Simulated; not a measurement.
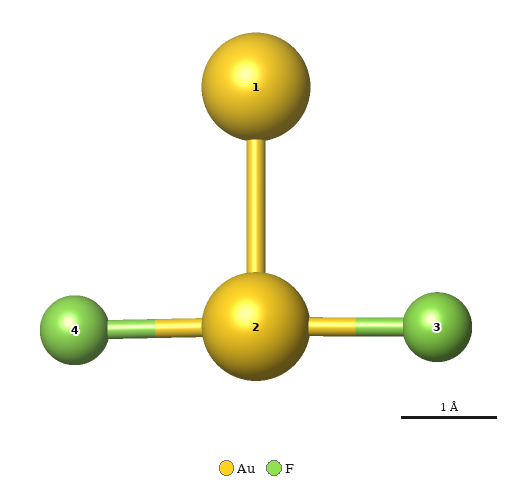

The structure as given in the input (ball-and-stick view, seen on its broad side; atoms are numbered from 1 in the order of the input). Sticks mark near contacts. Bond lengths as drawn: Au–Au 2.53 Å and Au–F 1.92 Å.

Au₂F₂: single-point calculation

Au₂F₂, computed with UKS PBE0-D4/def2-TZVP.

The geometry comes from this level: PBE0-D4/def2-TZVP.

Input
```yaml
crystal:
  periodic: [false, false, false]
  atoms:
    - {symbol: Au, position_ang: [-0.481286, 1.848469, -0.039069]}
    - {symbol: Au, position_ang: [0.156534, -0.601202, 0.012707]}
    - {symbol: F, position_ang: [2.013420, -0.144018, -0.100282]}
    - {symbol: F, position_ang: [-1.688668, -1.103248, 0.126644]}
basis:
  gaussian: {orbitals: def2-TZVP, initial_orbitals: start.molden}
magnetization: {spin_polarized: true, initial_magnetization: 0}
hamiltonian: {xc: pbe0, dispersion: d4}
output: {orbitals: {seedname: orbitals}}
```

Hardware: 4 threads of Arm Neoverse V2, 23 GiB of memory available, shared host.

Launched with:
```bash
dft run in.yaml --threads 4 --pin off --events-out ev --progress --plain --max-ram 3916MiB
```

The program's output
```
Functional definition: PBE0
  name "PBE0"
  cite "Adamo & Barone, J. Chem. Phys. 110, 6158 (1999) doi:10.1063/1.478522"
  cite "Perdew, Burke & Ernzerhof, Phys. Rev. Lett. 77, 3865 (1996) doi:10.1103/PhysRevLett.77.3865"
  parent pbe
  parameter a = 0.25
  parameter kappa = 0.804
  parameter beta = 0.06672455060314922
  exchange = (1 - a)*pbe_x(kappa = kappa, mu = beta*pi^2/3) + a*exact_x
  correlation = pbe_c(beta = beta)
1134 factors; their error is unknown
mean field evaluation 1: about -12814.2695 eV, gradient 1.2e2 eV
mean field evaluation 2: about -12817.1408 eV, gradient 3.3e0 eV
mean field evaluation 4: about -12817.2977 eV, gradient 1.1e-1 eV
mean field evaluation 8: about -12817.2978 eV, gradient 2.4e-5 eV
mean field evaluation 16: about -12817.2977 eV, gradient 1.3e-1 eV
mean field -12817.29779673 eV, -471.0270061534 hartree, gradient 2.4e-5 eV, S^2 0.000000; 2 other end points of the search recorded, 0 dependent functions left out
reference -12817.29783533 eV, -471.0270075717 hartree; 28, 28 occupied and 114, 114 virtual orbitals, 1134 factors
Total energy: -12817.39019786 eV, -471.0304018323 hartree
```

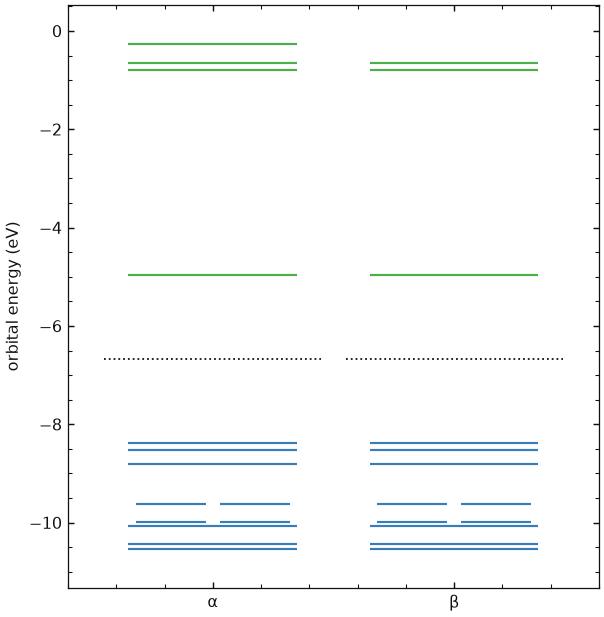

Orbital energies near the frontier for α and β spins; the dotted line parts filled from empty levels, and levels within 0.02 eV of each other stand side by side. α: highest filled −8.38 eV, lowest empty −4.96 eV, 3.42 eV apart; β: highest filled −8.38 eV, lowest empty −4.96 eV, 3.42 eV apart.

Results in brief

- outcome: converged
- total energy: −12817.3902 eV
- mean-field energy: −12817.2978 eV
- dispersion energy: −0.0924 eV
- SCF solution under orbital rotations: stable
- HOMO: −8.38 eV
- LUMO: −4.96 eV
- wall time: 4.2 s (CPU time 16 s)
- peak memory: 0.45 GiB
